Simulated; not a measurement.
# Electronic density of states of TiS₂

TiS₂ (space group P3̄m1, No. 164); a = 3.412 Å and c = 5.695 Å. A PBE calculation by the program (a plane-wave cutoff of 420 eV and 12 × 12 × 6 k-points); the density of states was taken on 12 × 12 × 8 k-points. The curves are smoothed (Gaussian, σ = 0.1 eV). Zero is the Fermi level.

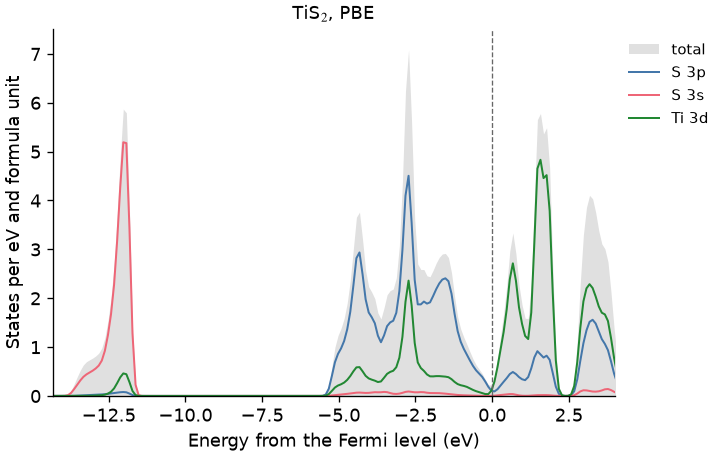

At the Fermi level the density of states is 0.27 states per eV and formula unit, a mix of Ti 3d (53 %) and S 3p (44 %). That is read off the smoothed curve; the run's unsmoothed value, 0.14, hangs more on the mesh. The Fermi level lies at a dip of the curve, which within 1.5 eV rises to 2.8 below and 5.7 above. From the Fermi level filled states run without a break down to −5.3 eV; the lowest 1 eV of this range is mainly S 3p (74 %) with Ti 3d (17 %).

Counted by oxidation states this would be a semiconductor: PBE makes gaps too small and may have closed this one.

The run (SCF, fields at the nuclei and DOS, PBE, TiS2, 3 atoms, k-mesh 12×12×6, cutoff 420 eV, dense mesh 12×12×8) took 3 s on 4 threads of Arm Neoverse V2, shared host.
